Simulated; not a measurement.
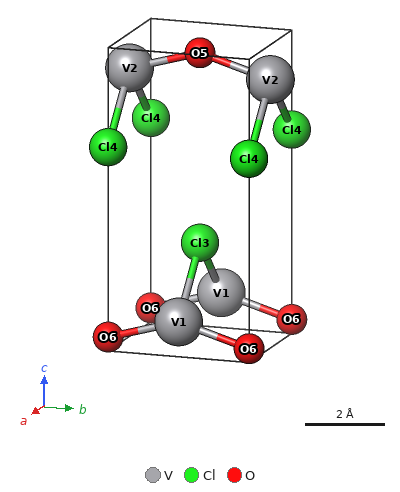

*The structure (ball-and-stick view of the cell of the calculation, seen slightly off an axis; atoms are numbered from 1 in the order of the input).*

Near neighbours in the crystal (not all of them lie inside the picture): V has 2 Cl at 2.36 Å and 4 O at 1.97 to 2.08 Å; Cl has 2 V at 2.36 Å; O has 4 V at 1.97 to 2.08 Å.

**Single-point calculation, with input and output: VClO (part 1 of 2)**

System: VClO (Pmmn, 6 atoms in the cell).
Method: DFT PBE+U+D3(BJ), scalar-relativistic, plane waves, PAW, Ueff = 3.25 eV on V d, spin-polarised.

The structure derives from an entry of the Crystallography Open Database. It belongs to a series of runs on one base structure; here: the database's cell and atoms. Figures and captions count atoms from 1; the log counts them from 0 in places.

## What the program printed
```
V: projections on atomic orbitals take those of the free atom [Ne] 3s2 3p6 3d3 4s2, of charge +0.00 (hamiltonian.pseudopotentials.projection_atoms); the dataset's partial waves leave at most 5.8e-7 of an orbital's norm unspanned inside its sphere
Cl: projections on atomic orbitals take those of the free atom [Ne] 3s2 3p5, of charge +0.00 (hamiltonian.pseudopotentials.projection_atoms); the dataset's partial waves leave at most 2.1e-7 of an orbital's norm unspanned inside its sphere
O: projections on atomic orbitals take those of the free atom [He] 2s2 2p4, of charge +0.00 (hamiltonian.pseudopotentials.projection_atoms); the dataset's partial waves leave at most 1.9e-8 of an orbital's norm unspanned inside its sphere
Engine: dft, aarch64-unknown-linux-gnu
Pseudopotentials: kind: paw
Pseudopotential: V, paw, valence charge 13, recommended cutoff 420 eV (normal), V.paw
Pseudopotential: Cl, paw, valence charge 7, recommended cutoff 420 eV (normal), Cl.paw
Pseudopotential: O, paw, valence charge 6, recommended cutoff 420 eV (normal), O.paw
Functional definition: PBE
  parameter kappa = 0.804
  parameter beta = 0.06672455060314922
  exchange = pbe_x(kappa = kappa, mu = beta*pi^2/3)
  correlation = pbe_c(beta = beta)
Crystal: 6 atoms, lattice volume = 98.669 Å³
Basis set: ecut = 420 eV, 1957 PW (Γ), exchange–correlation on 48×54×108 points (8 copies of the dense FFT grid, shifted against one another)
Bands: 34, of which v1, the nominal top of the filled ones, is band 26 counted from 1 (25 counted from 0)
Symmetry: 8 space group operations
Space group: Pmmn (ITA 59), of the structure as read, at distance tolerance 4.6e-5 Å
Magnetic group: BNS 59.405 (UNI 503), of the structure as read, at distance tolerance 4.6e-5 Å
k-points: 75 of 256
Non-local potential: V, projectors of the file, l = 0: 3, l = 1: 2, l = 2: 3, l = 3: 1
Non-local potential: Cl, projectors of the file, l = 0: 2, l = 1: 2, l = 2: 2
Non-local potential: O, projectors of the file, l = 0: 2, l = 1: 2, l = 2: 1
PAW form: soft (Blöchl's): semilocal exchange-correlation on the pseudo side does not see the compensation charge
PAW one-centre angular grid: V, 590 points (default); XC on 64 Gauss nodes
PAW one-centre angular grid: Cl, 110 points (default); XC on 64 Gauss nodes
PAW one-centre angular grid: O, 110 points (default); XC on 64 Gauss nodes
Initial density: superposition of atomic densities (chi_scale 0.1, normalization cell, long waves kept (reshape's long-wave potential 0.52 eV rms))
Starting moments: Σ|m| = 3.4 μB on 2 of 6 sites
Initial wavefunctions: pseudopotential atomic-orbital guess
Functional: x = pbe(κ = 0.804, μ = 0.2195149727645171), c = pbe(β = 0.06672455060314922)
SCF iter   1: F=—  HF=-9128.845428 eV  |F-HF|=—  |Δ(HF+E_count)|=         —  Δρ=1.65e-1 (↑1.65e-1 ↓6.99e-2)  dr2=1.48e2  dr2_m=2.39e0  M=4.024 μB ∫|m|=6.691 μB  β_m=1.00  ethr=3.10e-3  ⟨swp⟩=6.9  Hψ=21377  notcnv=0
preconditioner: auto → Kerker (q_TF=auto, 2.452 Å⁻¹)  [metal: Δε(μ)=0.016 eV  Ē_g=7.967 eV  σ=0.020 eV  W_gap=0.41  n_scr=22 (ndim 8)  ℏωp=22.4 eV  f_vac=0.068  D(μ)=0.68/eV (n_scr^D=2)]
spin=Collinear: Kerker preconditioning applied to the charge; magnetization (m = ρ↑ − ρ↓) channel mixes plain (no charge-response kernel on spin).
SCF iter   2: F=—  HF=-9121.348167 eV  |F-HF|=—  |Δ(HF+E_count)|=    7.50e0  Δρ=4.14e-2 (↑4.14e-2 ↓2.57e-2)  dr2=7.68e0  dr2_m=3.98e-1  M=4.000 μB ∫|m|=5.153 μB  β_m=0.30  ethr=3.10e-3  ⟨swp⟩=3.2  Hψ=12163  notcnv=0  defer=399
SCF iter   3: F=—  HF=-9121.383875 eV  |F-HF|=—  |Δ(HF+E_count)|=   3.57e-2  Δρ=2.86e-2 (↑2.86e-2 ↓1.78e-2)  dr2=4.92e0  dr2_m=2.20e-1  M=4.000 μB ∫|m|=5.116 μB  β_m=1.00  ethr=3.10e-3  ⟨swp⟩=2.5  Hψ=8723  notcnv=0  defer=374
SCF iter   4: F=—  HF=-9121.284431 eV  |F-HF|=—  |Δ(HF+E_count)|=   9.94e-2  Δρ=1.43e-2 (↑1.43e-2 ↓9.83e-3)  dr2=1.56e0  dr2_m=1.91e-2  M=4.000 μB ∫|m|=4.933 μB  β_m=0.30  ethr=3.10e-3  ⟨swp⟩=2.7  Hψ=8996  notcnv=0  defer=375
SCF iter   5: F=—  HF=-9121.230542 eV  |F-HF|=—  |Δ(HF+E_count)|=   5.39e-2  Δρ=1.34e-2 (↑1.34e-2 ↓8.18e-3)  dr2=4.62e-1  dr2_m=5.04e-2  M=4.000 μB ∫|m|=4.673 μB  β_m=0.30  ethr=2.99e-3  ⟨swp⟩=2.9  Hψ=8836  notcnv=0  defer=378
Mixer restart at iter 5: flushing history
spin-set hold released at iteration 5 (site moments contracting): the magnetisation degrees of freedom join the quasi-Newton model from the next iteration; the mixer history was flushed
SCF iter   6: F=—  HF=-9121.505597 eV  |F-HF|=—  |Δ(HF+E_count)|=   2.75e-1  Δρ=1.49e-2 (↑1.49e-2 ↓5.70e-3)  dr2=3.29e-1  dr2_m=6.40e-2  M=4.000 μB ∫|m|=4.547 μB  β_m=0.59  ethr=8.89e-4  ⟨swp⟩=2.1  Hψ=5582  notcnv=0  defer=378
SCF iter   7: F=—  HF=-9122.032361 eV  |F-HF|=—  |Δ(HF+E_count)|=   5.27e-1  Δρ=5.81e-3 (↑5.81e-3 ↓3.09e-3)  dr2=1.39e-1  dr2_m=1.01e-2  M=4.000 μB ∫|m|=4.288 μB  β_m=0.67  ethr=6.33e-4  ⟨swp⟩=3.0  Hψ=9291  notcnv=0  defer=375
SCF iter   8: F=—  HF=-9122.036923 eV  |F-HF|=—  |Δ(HF+E_count)|=   4.56e-3  Δρ=4.67e-3 (↑4.67e-3 ↓2.34e-3)  dr2=7.85e-2  dr2_m=5.78e-3  M=4.000 μB ∫|m|=4.176 μB  β_m=0.83  ethr=2.67e-4  ⟨swp⟩=2.6  Hψ=7854  notcnv=0  defer=371
SCF iter   9: F=—  HF=-9122.057658 eV  |F-HF|=—  |Δ(HF+E_count)|=   2.07e-2  Δρ=2.90e-3 (↑2.90e-3 ↓1.68e-3)  dr2=4.53e-2  dr2_m=6.85e-4  M=4.000 μB ∫|m|=4.160 μB  β_m=0.75  ethr=1.51e-4  ⟨swp⟩=2.6  Hψ=8096  notcnv=0  defer=376
SCF iter  10: F=—  HF=-9122.046839 eV  |F-HF|=—  |Δ(HF+E_count)|=   1.08e-2  Δρ=2.50e-3 (↑2.50e-3 ↓5.68e-4)  dr2=1.37e-2  dr2_m=1.49e-3  M=4.000 μB ∫|m|=4.132 μB  β_m=0.78  ethr=8.71e-5  ⟨swp⟩=2.3  Hψ=7910  notcnv=0  defer=372
SCF iter  11: F=—  HF=-9122.050740 eV  |F-HF|=—  |Δ(HF+E_count)|=   3.90e-3  Δρ=8.81e-4 (↑8.81e-4 ↓4.03e-4)  dr2=1.33e-3  dr2_m=2.55e-4  M=4.000 μB ∫|m|=4.141 μB  β_m=0.89  ethr=2.63e-5  ⟨swp⟩=2.2  Hψ=7297  notcnv=0  defer=367
SCF iter  12: F=—  HF=-9122.051493 eV  |F-HF|=—  |Δ(HF+E_count)|=   7.53e-4  Δρ=4.57e-4 (↑4.57e-4 ↓8.06e-5)  dr2=1.61e-4  dr2_m=4.10e-5  M=4.000 μB ∫|m|=4.152 μB  β_m=0.94  ethr=2.55e-6  ⟨swp⟩=2.0  Hψ=6722  notcnv=0  defer=363
SCF iter  13: F=—  HF=-9122.051778 eV  |F-HF|=—  |Δ(HF+E_count)|=   2.84e-4  Δρ=7.61e-5 (↑7.61e-5 ↓5.96e-5)  dr2=1.15e-5  dr2_m=1.03e-6  M=4.000 μB ∫|m|=4.158 μB  β_m=0.97  ethr=3.09e-7  ⟨swp⟩=2.1  Hψ=7844  notcnv=0  defer=363
SCF iter  14: F=—  HF=-9122.051785 eV  |F-HF|=—  |Δ(HF+E_count)|=   7.64e-6  Δρ=2.03e-5 (↑2.03e-5 ↓2.02e-5)  dr2=1.04e-6  dr2_m=1.54e-7  M=4.000 μB ∫|m|=4.158 μB  β_m=0.99  ethr=2.21e-8  ⟨swp⟩=2.0  Hψ=8675  notcnv=0  defer=363
SCF iter  15: F=—  HF=-9122.051786 eV  |F-HF|=—  |Δ(HF+E_count)|=   1.12e-6  Δρ=1.04e-5 (↑1.04e-5 ↓5.25e-6)  dr2=2.73e-7  dr2_m=1.28e-8  M=4.000 μB ∫|m|=4.157 μB  β_m=0.99  ethr=2.01e-9  ⟨swp⟩=2.1  Hψ=7569  notcnv=0  defer=363
iter 16 met the thresholds in force, and the SCF goes on: an eigenvalue changes by 0.68 meV, over its tolerance of 0.50 meV (output.eigenvalues, Limitations)
SCF iter  16: F=-9122.051786 eV  HF=-9122.051786 eV  |F-HF|=1.85e-8  |Δ(HF+E_count)|=   1.82e-7  Δρ=4.15e-6 (↑4.15e-6 ↓3.99e-6)  dr2=7.13e-8  dr2_m=9.86e-10  M=4.000 μB ∫|m|=4.157 μB  β_m=1.00  ethr=1.92e-10  ⟨swp⟩=10.3  Hψ=22902  notcnv=0
iter 17 met the thresholds in force, and the SCF goes on: an eigenvalue changes by 0.08 meV, over its tolerance of 0.06 meV (output.eigenvalues, Limitations)
SCF iter  17: F=-9122.051787 eV  HF=-9122.051787 eV  |F-HF|=2.97e-9  |Δ(HF+E_count)|=   1.58e-8  Δρ=1.24e-6 (↑1.24e-6 ↓8.31e-7)  dr2=7.11e-9  dr2_m=1.50e-10  M=4.000 μB ∫|m|=4.157 μB  β_m=1.00  ethr=1.37e-10  ⟨swp⟩=2.0  Hψ=15118  notcnv=0
Mixer restart at iter 17: flushing history
SCF iter  18: F=-9122.051787 eV  HF=-9122.051787 eV  |F-HF|=1.63e-8  |Δ(HF+E_count)|=   9.38e-9  Δρ=2.13e-6 (↑2.13e-6 ↓1.74e-6)  dr2=1.78e-8  dr2_m=9.35e-11  M=4.000 μB ∫|m|=4.157 μB  ethr=1.37e-11  ⟨swp⟩=1.6  Hψ=14359  notcnv=0
SCF 1 converged in 18 iterations: F = -9122.051787 eV  dr2 = 1.78e-8
  greatest PAW one-centre occupation: 1.000 electrons in one spin orbital (limit 2), on the V atom at site 1 (counted from 0), in its partial waves of l = 0
Symmetry: 4 space group operations
k-points: 90 of 256
Initial density: read from a saved state, or passed on in memory by an earlier SCF of this step, an earlier step, the calling program or the single point that the run made first
Starting moments: Σ|m| = 3.4 μB on 2 of 6 sites; this step starts from the density that it was given
Initial wavefunctions: those read from a saved state, or passed on in memory by an earlier step or the calling program
iter 1 solved again at ethr=3.41e-11 eV; its pass at ethr=1.92e-6 eV (dr2=1.77e-8 eV) is discarded
SCF iter   1: F=—  HF=-9122.051787 eV  |F-HF|=—  |Δ(HF+E_count)|=         —  Δρ=2.13e-6 (↑2.13e-6 ↓1.74e-6)  dr2=1.77e-8  dr2_m=9.26e-11  M=4.000 μB ∫|m|=4.157 μB  ethr=3.41e-11  ⟨swp⟩=1.0  Hψ=28722  notcnv=0
preconditioner: auto → Resta (q_TF=auto, 2.452 Å⁻¹)  ε∞=6.2  [insulator: Δε(μ)=1.649 eV  Ē_g=9.884 eV  σ=0.020 eV  W_gap=1.00  n_scr=22 (ndim 8)  ℏωp=22.4 eV  f_vac=0.119  D(μ)=0.00/eV (n_scr^D=0)  ε∞_Penn≈6.2]
spin=Collinear: Resta preconditioning applied to the charge; magnetization (m = ρ↑ − ρ↓) channel mixes plain (no charge-response kernel on spin).
SCF iter   2: F=—  HF=-9122.051787 eV  |F-HF|=—  |Δ(HF+E_count)|=   4.98e-7  Δρ=2.64e-5 (↑2.64e-5 ↓2.27e-5)  dr2=2.82e-6  dr2_m=4.40e-8  M=4.000 μB ∫|m|=4.157 μB  ethr=1.92e-6  ⟨swp⟩=1.0  Hψ=19352  notcnv=0
SCF iter   3: F=—  HF=-9122.051786 eV  |F-HF|=—  |Δ(HF+E_count)|=   5.64e-7  Δρ=4.10e-6 (↑4.10e-6 ↓3.62e-6)  dr2=1.16e-7  dr2_m=2.54e-9  M=4.000 μB ∫|m|=4.157 μB  ethr=6.22e-9  ⟨swp⟩=1.0  Hψ=12960  notcnv=0
SCF iter   4: F=-9122.051787 eV  HF=-9122.051787 eV  |F-HF|=5.06e-10  |Δ(HF+E_count)|=   6.27e-8  Δρ=4.54e-7 (↑4.54e-7 ↓3.86e-7)  dr2=6.64e-10  dr2_m=9.11e-12  M=4.000 μB ∫|m|=4.157 μB  ethr=1.92e-10  ⟨swp⟩=1.0  Hψ=12960  notcnv=0
an SCF along what the orbitals of the run's state read of its open shells (or to have them read: on a GPU, or by another smearing), with 4 of the crystal's symmetry operations given up (90 k-points in place of 75), reached no lower state that the run goes on to. This is no proof of a minimum
k-points: 75 of 256 (time reversal used)
iter 1 solved again at ethr=3.41e-11 eV; its pass at ethr=1.92e-6 eV (dr2=1.77e-8 eV) is discarded
```

Run time: the PBE+U+D3(BJ) single point behind this (6 atoms in its input) needed 2 min on 2 threads of Arm Neoverse V2, with a peak memory of 1.8 GiB. Command: `dft run input.yaml --threads 2 --pin off --max-ram 5120MiB --backend cpu --events-out ev --progress --plain --runs-dir out`. The host was shared, and the program was a development build.
